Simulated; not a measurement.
# A hole started on a pair of Br atoms pulled together in CsBr (Pm-3m), part 3 of 3

Aim: find out whether an added hole stays on a pair of Br atoms pulled together in CsBr (Pm-3m) by distorting the lattice there, how its energy compares with the band edge, and how the answer depends on the level of theory. The model is a cell of 54 host atoms.

Plane-wave PAW DFT, PBE0 form with 0.336 exact exchange; relaxation of all atoms of a supercell at fixed charge in a uniform background; PAW set soft_1.

So far. Step 4 (States in the gap, PBE0 (α = 0.336)): Uncorrected and at zero smearing, the relaxed cell lies 0.97 eV below the carrier in the undistorted cell. Step 5 (Placing the level against the band edges): Counted from the neutral cell, this state lies 0.95 eV below a free hole at the valence top.

In doubt: a hybrid run on one k-point (step 4), which bears on gaps, levels and energies.

## 6. Koopmans check

Level of this step: place-levels on PBE0 form with 0.336 exact exchange runs: charge-transition levels and formation energies with image-charge correction and potential alignment at the atomic sites; PAW set soft_1.

With the atoms held, the hole is filled again. If the energy is linear in the filling of the trapped state, its one-particle level equals the difference of the two total energies; the miss tells whether the cure for self-interaction is too weak or too strong.

Input file vertical.hyb.yaml:

```yaml
host:
  run: host.hyb.run
states: [qp1_M1_trap.hyb.run, q0_ideal.hyb.run, q0_M2_trap.hyb.run]
geometry_from:
  qp1_M1_trap.hyb.run: qp1_M1_trap.hrelax.run
  q0_ideal.hyb.run: q0_ideal.hrelax.run
  q0_M2_trap.hyb.run: q0_M2_trap.hrelax.run
  qp1_M1_trap.hyb.at_q0.run: qp1_M1_trap.hrelax.run
chemical_potentials: {}
epsilon: 2.98
static_epsilon: 12.13
vertical:
  - { from: qp1_M1_trap.hyb.run, to: qp1_M1_trap.hyb.at_q0.run, alignment: { sites: { defect_position: [0.333333, 0.5, 0.5] } } }
```

On the command line:

```
$ dft place-levels vertical.hyb.yaml -- --threads 4 --pin off --max-ram 17899MiB
```

Numbers of over 12 decimals in the logs are rounded to 6 here.

The log of the run:

```text
[...]
(+1/0) 0.954 eV above the valence edge, 5.831 eV under the conduction edge
formation energy of charge +1: -0.954 eV with the Fermi level at the valence edge
formation energy of charge 0: -0.000 eV with the Fermi level at the valence edge
vertical +1 to 0: -3.761 eV against the conduction edge, +3.024 eV against the valence edge
  from vertical[0].from (qp1_M1_trap.hyb.run) to vertical[0].to (qp1_M1_trap.hyb.at_q0.run): correction +0.262 eV (with +0.000 eV of the moments' energy among images, +0.000 omitted), at epsilon 2.98, the first's at 12.13; [...]
  one-particle level at charge +1: +2.764 eV over the valence edge, correction -0.276 eV
  of that level: its mesh has one k-point along a cell vector, or a list of points, so that it can be tenths of an eV off: output.eigenstates.nscf_kmesh removes part of the error, and two divisions an axis in kpoints.mp_grid remove most of it
  one-particle level at charge 0: +3.263 eV over the valence edge, correction +0.800 eV
[...]
the defect's cells are sampled to repeats of 13.16 Å, like sampling
[...]
charge +1: by its potential at epsilon 2.98 it stands at 0.332 0.500 0.500, with an rms radius of about 1.6 Å (1.6 0.0 0.0 Å across the planes of the cell's vectors)
  charge 0: +0.000 eV for its dipole among its images, +0.000 omitted
[...]
of vertical[0].from (qp1_M1_trap.hyb.run): its only k-point is the zone centre, where a defect's energies can be off by tenths of an eV or more: see "From the zone centre to a mesh" in the quickstart; [...]
  of vertical[0].to (qp1_M1_trap.hyb.at_q0.run): its only k-point is the zone centre, where a defect's energies can be off by tenths of an eV or more: see "From the zone centre to a mesh" in the quickstart; [...]
```

The job ended after 0.33 s (4 threads of Arm Neoverse V1, shared host).

For the trial state:

| vertical level from total energies (eV) | its correction (eV) | one-particle level at charge +1 (eV) | at charge 0 (eV) |
| --- | --- | --- | --- |
| 3.02 | 0.26 | 2.76 | 3.26 |

All above the valence top and corrected for the images. The level at charge +1 misses the vertical level by 0.26 eV, less than the image corrections that enter it (-0.28 eV on the one-particle level, 0.26 eV on the vertical one), so the test is rough.

## 7. Relaxing again with PBE

As a control, the same structure relaxes without exact exchange or U. The start is the structure of PBE0 (α = 0.336).

Input file qp1_M1_trap.semirelax/input.yaml:

```yaml
crystal:
  checkpoint: "../qp1_M1_trap.hrelax.run"
  host: checkpoint
total_charge: 1
basis:
  ecutwfc: 420
  xc_grid: 2
hamiltonian:
  xc: pbe
  pseudopotentials: { kind: paw, paw: { folder: soft_1 } }
kpoints:
  mp_grid: { grid: [1, 1, 1] }
magnetization:
  spin_polarized: true
  initial_magnetization: 1
  spin_locking: { lock_magnetization: hard }
scf:
  occupations: { method: fermi_dirac, width: 0.01 }
  max_iter: 100
output:
  forces: true
  charged_corrections:
    epsilon: 2.98
    static_epsilon: 12.13
    defect_position: [0.333333, 0.5, 0.5]
relax:
  f_tol: 0.02
  max_steps: 60
  escape_saddle: false
checkpoint:
  read: "../qp1_M1_trap.hrelax.run"
  write: "../qp1_M1_trap.semirelax.run"
  compress: false
  write_wavefunctions: true
  write_every: 100000
```

On the command line:

```
$ dft run input.yaml --threads 4 --pin off --max-ram 17899MiB --backend cpu --events-out ev --progress --plain --runs-dir out
```

Run time: 1.7 min. Hardware: 4 threads; peak memory 3.6 GiB; 6.8 min of CPU time.

The relaxation took 4 steps and gained 0.02 eV.

From the single point at the end of this step. Largest moments: 0.38 μB on Br28, 0.38 μB on Br10 and 0.02 μB on Br46. The sizes of the moments in the atoms' spheres add to about 0.8 μB, shared by 2.3 atoms in effect, 93 % of it within 3.2 Å of the largest: the carrier is localised at or next to the trial site.

Uncorrected, this state lies 0.21 eV above the carrier in the undistorted cell, so it isn't favoured at this level.

The energy against the free carrier goes from -0.95 eV (PBE0 (α = 0.336)) to 0.38 eV, and the gap from 6.78 to 4.26 eV.

## 8. All levels of theory side by side

| level of theory | atoms | gap (eV) | atoms that share the moment | localised | energy against the free hole (eV) | Koopmans miss (eV) | time for the trial state |
| --- | --- | --- | --- | --- | --- | --- | --- |
| PBE0 (α = 0.336) † | relaxed | 6.78 | 2.1 | yes | -0.95 | -0.26 | 42 min |
| PBE | relaxed | 4.26 | 2.3 | yes | 0.38 | - | 2.4 min |

† Here the hybrid relaxation or its single point carries a warning about the state that it reached (a narrow gap in its semilocal warm-up or between frontier levels), so a lower state with the carrier may exist.

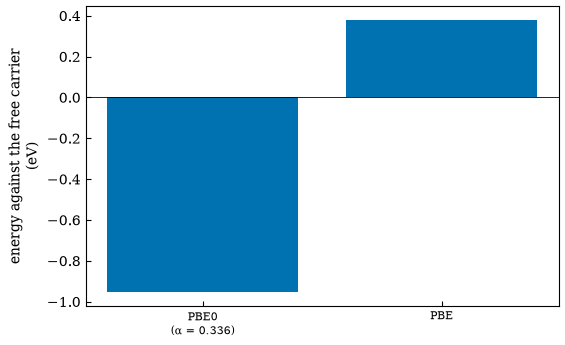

Blue: carrier localised; orange: spread out or partly localised.

## 9. What came out

```yaml
carrier_localised_pbe: yes
state_found_lowest_state_in_doubt_pbe0: localised
```

What this shows: With PBE0 (α = 0.336) the hole is localised, shared by Br28 and Br10, and lies 0.95 eV below the free carrier: a stable small polaron at this level. The hybrid relaxation or its single point carries a warning about the state that it reached (a narrow gap in its semilocal warm-up or between frontier levels), so a lower state with the carrier may exist; the numbers describe the state found. The hole binds Br28 and Br10 into a pair, 4.39 Å apart without it and 2.86 Å with it (PBE0 (α = 0.336)). It stays localised at every relaxed level of theory in the table, while the energy, each against its own band edge, runs from -0.95 to 0.38 eV. With PBE the localised state lies above the free carrier, so it is only metastable there. The Koopmans misses (0.26 eV with PBE0 (α = 0.336)) allow no firm verdict on self-interaction, since a miss is smaller than the correction that enters it. A relaxation step took 8.5 min with PBE0 (α = 0.336) and 26 s with PBE. The point with the carrier in the undistorted cell ran without the search for lower states. One trial site was relaxed, so another site or form can lie lower. Limits: sampling at the zone centre alone can move energies of charged and open-shell states by tenths of an eV or more in cells of this size; spin–orbit coupling, which can matter with heavy atoms, is left out.

[Logs are printed without paths, hosts, clocks, repeated set-up lines and the standing remarks that a program may print on its own settings, such as how far it seeks lower states.]

[Hosts, paths, dates, database ids (printed as entryN), source tags and the programs' standing remarks are cut or masked in the printed files.]

[For some hosts the program warned that the k-mesh of the response run may be too coarse for force constants and the static dielectric constant; such warnings are not shown here.]
